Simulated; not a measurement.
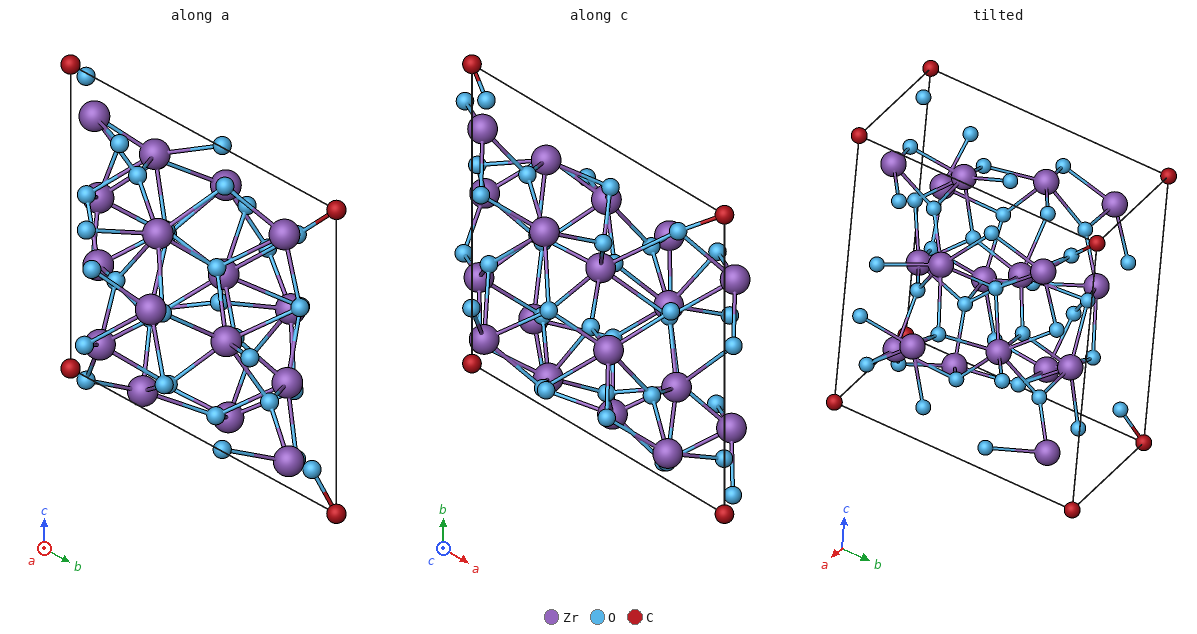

The image is a ball-and-stick drawing of a crystal, viewed along the a axis, along the c axis and slightly off an axis. The lines enclose the simulation cell; boundary atoms appear with their images.

Caption:

- Its composition is Zr16CO32.
- No symmetry beyond translations is left (P1).
- The cell comprises 1 formula unit: 16 Zr, 1 C, 32 O.

It goes back to a structure listed in the Materials Project, repeated into a supercell with a point defect put in. The atoms were relaxed in a fixed cell with DFT PBE, scalar-relativistic, plane waves, PAW.

Timing: the PBE relaxation behind this took 8.7 min (wall time) on 4 threads of Intel Xeon Platinum 8375C (Ice Lake). Shared host; development build.
